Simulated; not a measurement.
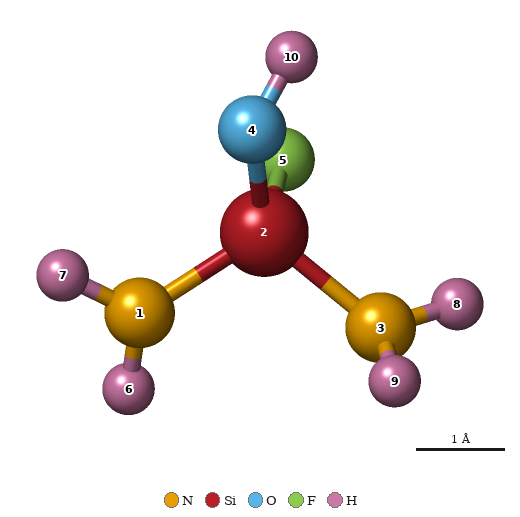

Figure 1. The structure as given in the input (ball-and-stick view, seen at a tilt; atoms are numbered from 1 in the order of the input).

Run report: SiN₂H₅OF, geometry relaxation

System: SiN₂H₅OF.
Method: RKS PBE0-D4/def2-TZVP.

The geometry: PBE-D4/def2-SVP start. Figures and captions count atoms from 1; the log counts them from 0 in places.

**Input file**
```yaml
crystal:
  periodic: [false, false, false]
  atoms:
    - {symbol: N, position_ang: [-0.406452, 1.516213, -0.000201]}
    - {symbol: Si, position_ang: [0.069050, -0.096726, -0.290066]}
    - {symbol: N, position_ang: [-0.541129, -1.064895, 0.995424]}
    - {symbol: O, position_ang: [1.717437, 0.011449, -0.569498]}
    - {symbol: F, position_ang: [-0.539147, -0.842515, -1.627728]}
    - {symbol: H, position_ang: [-1.347220, 1.735977, 0.325758]}
    - {symbol: H, position_ang: [0.046642, 2.298568, -0.472511]}
    - {symbol: H, position_ang: [-0.702681, -2.063096, 0.849159]}
    - {symbol: H, position_ang: [-0.266105, -0.867331, 1.959307]}
    - {symbol: H, position_ang: [2.052706, -0.678844, -1.166844]}
basis:
  gaussian: {orbitals: def2-TZVP}
hamiltonian: {xc: pbe0, dispersion: d4}
relax: {f_tol: 0.005, max_steps: 150}
```

Machine: 4 CPU threads, shared host.

**What the program printed**
```
Functional definition: PBE0
  name "PBE0"
  cite "Adamo & Barone, J. Chem. Phys. 110, 6158 (1999) doi:10.1063/1.478522"
  cite "Perdew, Burke & Ernzerhof, Phys. Rev. Lett. 77, 3865 (1996) doi:10.1103/PhysRevLett.77.3865"
  parent pbe
  parameter a = 0.25
  parameter kappa = 0.804
  parameter beta = 0.06672455060314922
  exchange = (1 - a)*pbe_x(kappa = kappa, mu = beta*pi^2/3) + a*exact_x
  correlation = pbe_c(beta = beta)
1105 factors; their error is unknown
mean field evaluation 1: about -15686.3007 eV, gradient 9.2e1 eV
mean field evaluation 2: about -15673.3828 eV, gradient 1.2e2 eV
mean field evaluation 4: about -15700.5023 eV, gradient 6.4e0 eV
mean field evaluation 8: about -15700.5623 eV, gradient 6.2e-2 eV
mean field evaluation 16: about -15700.6134 eV, gradient 3.8e-5 eV
mean field -15700.61341508 eV, -576.9869007462 hartree, gradient 3.8e-5 eV, S^2 0.000000; 0 other end points of the search recorded, 0 dependent functions left out
the calculation of the forces begins
reference -15700.61344350 eV, -576.9869017905 hartree; 25, 25 occupied and 166, 166 virtual orbitals, 1105 factors
relax step   1: F+E_penalty+E_count = -15700.78011357 eV  Δ(F+E_penalty+E_count) = +0.000e0 eV  max|allowed force component| = 1.061e0 eV/Å  Δτ_max = 0.0000 Å  (27 SCF iters, accepted)
these checks for a lower state are left out or cut short: starts, cluster_reference, orbital_swaps, neighbouring_geometries, increment
1105 factors; their error is unknown
mean field -15700.68344379 eV, -576.9894742538 hartree, gradient 1.6e-5 eV, S^2 0.000000; 0 other end points of the search recorded, 0 dependent functions left out
the calculation of the forces begins
reference -15700.68347198 eV, -576.9894752898 hartree; 25, 25 occupied and 166, 166 virtual orbitals, 1105 factors
relax step   2: F+E_penalty+E_count = -15700.85114643 eV  Δ(F+E_penalty+E_count) = -7.103e-2 eV  max|allowed force component| = 6.392e-1 eV/Å  Δτ_max = 0.0241 Å  (31 SCF iters, accepted)
these checks for a lower state are left out or cut short: starts, cluster_reference, orbital_swaps, neighbouring_geometries, increment
1105 factors; their error is unknown
mean field -15700.70520852 eV, -576.9902740929 hartree, gradient 1.5e-5 eV, S^2 0.000000; 0 other end points of the search recorded, 0 dependent functions left out
the calculation of the forces begins
reference -15700.70523665 eV, -576.9902751265 hartree; 25, 25 occupied and 166, 166 virtual orbitals, 1105 factors
relax step   3: F+E_penalty+E_count = -15700.87374974 eV  Δ(F+E_penalty+E_count) = -2.260e-2 eV  max|allowed force component| = 8.471e-2 eV/Å  Δτ_max = 0.0248 Å  (31 SCF iters, accepted)
these checks for a lower state are left out or cut short: starts, cluster_reference, orbital_swaps, neighbouring_geometries, increment
1105 factors; their error is unknown
mean field evaluation 32: about -15700.5986 eV, gradient 4.6e0 eV
mean field -15700.70498451 eV, -576.9902658607 hartree, gradient 1.5e-5 eV, S^2 0.000000; 0 other end points of the search recorded, 0 dependent functions left out
the calculation of the forces begins
reference -15700.70501257 eV, -576.9902668917 hartree; 25, 25 occupied and 166, 166 virtual orbitals, 1105 factors
relax step   4: F+E_penalty+E_count = -15700.87370856 eV  Δ(F+E_penalty+E_count) = +4.118e-5 eV  max|allowed force component| = 3.174e-1 eV/Å  Δτ_max = 0.0703 Å  (30 SCF iters, rejected (line search))
these checks for a lower state are left out or cut short: starts, cluster_reference, orbital_swaps, neighbouring_geometries, increment
1105 factors; their error is unknown
mean field -15700.70877383 eV, -576.9904051155 hartree, gradient 1.5e-5 eV, S^2 0.000000; 0 other end points of the search recorded, 0 dependent functions left out
the calculation of the forces begins
reference -15700.70880196 eV, -576.9904061493 hartree; 25, 25 occupied and 166, 166 virtual orbitals, 1105 factors
relax step   5: F+E_penalty+E_count = -15700.87734959 eV  Δ(F+E_penalty+E_count) = -3.600e-3 eV  max|allowed force component| = 4.229e-2 eV/Å  Δτ_max = 0.0350 Å  (30 SCF iters, accepted)
these checks for a lower state are left out or cut short: starts, cluster_reference, orbital_swaps, neighbouring_geometries, increment
1105 factors; their error is unknown
mean field -15700.70924550 eV, -576.9904224493 hartree, gradient 1.5e-5 eV, S^2 0.000000; 0 other end points of the search recorded, 0 dependent functions left out
the calculation of the forces begins
reference -15700.70927362 eV, -576.9904234824 hartree; 25, 25 occupied and 166, 166 virtual orbitals, 1105 factors
relax step   6: F+E_penalty+E_count = -15700.87783466 eV  Δ(F+E_penalty+E_count) = -4.851e-4 eV  max|allowed force component| = 4.086e-2 eV/Å  Δτ_max = 0.0142 Å  (31 SCF iters, accepted)
these checks for a lower state are left out or cut short: starts, cluster_reference, orbital_swaps, neighbouring_geometries, increment
1105 factors; their error is unknown
mean field -15700.70944015 eV, -576.9904296024 hartree, gradient 1.5e-5 eV, S^2 0.000000; 0 other end points of the search recorded, 0 dependent functions left out
the calculation of the forces begins
reference -15700.70946826 eV, -576.9904306353 hartree; 25, 25 occupied and 166, 166 virtual orbitals, 1105 factors
relax step   7: F+E_penalty+E_count = -15700.87801985 eV  Δ(F+E_penalty+E_count) = -1.852e-4 eV  max|allowed force component| = 3.216e-2 eV/Å  Δτ_max = 0.0219 Å  (31 SCF iters, accepted)
these checks for a lower state are left out or cut short: starts, cluster_reference, orbital_swaps, neighbouring_geometries, increment
1105 factors; their error is unknown
mean field evaluation 64: about -15700.7095 eV, gradient 4.2e-3 eV
mean field -15700.70950253 eV, -576.9904318948 hartree, gradient 1.4e-5 eV, S^2 0.000000; 0 other end points of the search recorded, 0 dependent functions left out
the calculation of the forces begins
reference -15700.70953063 eV, -576.9904329276 hartree; 25, 25 occupied and 166, 166 virtual orbitals, 1105 factors
relax step   8: F+E_penalty+E_count = -15700.87809647 eV  Δ(F+E_penalty+E_count) = -7.662e-5 eV  max|allowed force component| = 1.127e-2 eV/Å  Δτ_max = 0.0039 Å  (32 SCF iters, accepted)
these checks for a lower state are left out or cut short: starts, cluster_reference, orbital_swaps, neighbouring_geometries, increment
1105 factors; their error is unknown
mean field -15700.70955054 eV, -576.9904336593 hartree, gradient 1.5e-5 eV, S^2 0.000000; 0 other end points of the search recorded, 0 dependent functions left out
the calculation of the forces begins
reference -15700.70957865 eV, -576.9904346923 hartree; 25, 25 occupied and 166, 166 virtual orbitals, 1105 factors
relax step   9: F+E_penalty+E_count = -15700.87813680 eV  Δ(F+E_penalty+E_count) = -4.033e-5 eV  max|allowed force component| = 2.713e-3 eV/Å  Δτ_max = 0.0077 Å  (32 SCF iters, accepted)
these checks for a lower state are left out or cut short: starts, cluster_reference, orbital_swaps, neighbouring_geometries, increment
1105 factors; their error is unknown
mean field -15700.70956711 eV, -576.9904342680 hartree, gradient 1.4e-5 eV, S^2 0.000000; 0 other end points of the search recorded, 0 dependent functions left out
the calculation of the forces begins
reference -15700.70959521 eV, -576.9904353008 hartree; 25, 25 occupied and 166, 166 virtual orbitals, 1105 factors
relax step  10: F+E_penalty+E_count = -15700.87815397 eV  Δ(F+E_penalty+E_count) = -1.718e-5 eV  max|allowed force component| = 4.234e-3 eV/Å  Δτ_max = 0.0089 Å  (32 SCF iters, accepted)
1105 factors; their error is unknown
mean field evaluation 96: about -15700.7096 eV, gradient 3.9e-4 eV
```

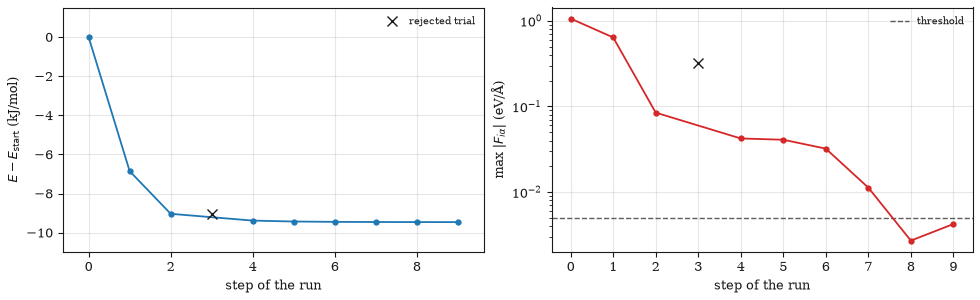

Figure 2. Progress of the relaxation, step by step (the first geometry is step 0 here and step 1 in the log).

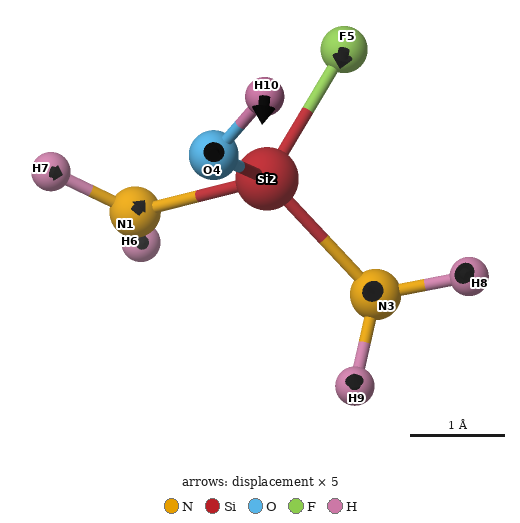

Figure 3. The starting structure with the displacements as black arrows, magnified 5 times (ball-and-stick view, seen at a tilt). The two geometries are laid on each other by the best rigid fit. H10 moves most after the best rigid fit: 0.062 Å. Largest moves by element: H 0.062 Å, N 0.055 Å, O 0.050 Å, F 0.046 Å, Si 0.010 Å. Among the contacts that change: Si2–F5 1.648 → 1.605 Å, Si2–O4 1.675 → 1.637 Å, Si2–N3 1.721 → 1.695 Å, N1–Si2 1.706 → 1.685 Å. Among the angles that change: Si2–O4–H10 113.3° → 116.8°. After 9 geometry steps the energy has fallen by 9.46 kJ/mol. The largest force component goes from 1.1 to 0.0042 eV/Å. The line search rejected the trial step at point 3 (counted from 0) and went back. (Atoms are counted from 1 in the order of the input.)

```
mean field -15700.70956711 eV, -576.9904342680 hartree, gradient 6.6e-5 eV, S^2 0.000000; 1 other end points of the search recorded, 0 dependent functions left out
the calculation of the forces begins
reference -15700.70959521 eV, -576.9904353008 hartree; 25, 25 occupied and 166, 166 virtual orbitals, 1105 factors
Total energy: -15700.87818208 eV, -576.9966307538 hartree
Atom 0 at    -0.415753     1.495419    -0.024829 Å, force    -0.002198    -0.001175     0.001561 eV/Å
Atom 1 at     0.063393    -0.096398    -0.298275 Å, force    -0.000582    -0.002987    -0.002247 eV/Å
Atom 2 at    -0.488663    -1.065147     0.977805 Å, force     0.001159     0.002632     0.000387 eV/Å
Atom 3 at     1.670979     0.022602    -0.585141 Å, force     0.004234    -0.000334    -0.001305 eV/Å
Atom 4 at    -0.553869    -0.827115    -1.586609 Å, force    -0.000099     0.001782     0.001264 eV/Å
Atom 5 at    -1.328326     1.723125     0.327296 Å, force    -0.000226     0.000262    -0.000588 eV/Å
Atom 6 at     0.046591     2.271965    -0.464079 Å, force     0.000299    -0.000333     0.000163 eV/Å
Atom 7 at    -0.741180    -2.027080     0.831054 Å, force    -0.000397    -0.000299    -0.000189 eV/Å
Atom 8 at    -0.238858    -0.873712     1.932481 Å, force    -0.000403    -0.000045    -0.000285 eV/Å
Atom 9 at     2.068785    -0.674859    -1.106904 Å, force    -0.001787     0.000497     0.001239 eV/Å
Dipole moment:    -0.000451    -0.060540     0.225353 e Å
```

**Key numbers**

```tsv
quantity	value
outcome	converged
total energy	−15700.8782 eV
mean-field energy	−15700.7096 eV
dispersion energy	−0.1686 eV
SCF solution under orbital rotations	stable
largest force (length of the vector) at the end	0.004 eV/Å
dipole moment	1.12 D
wall time	22 s (CPU time 75 s)
peak memory	0.48 GiB
```
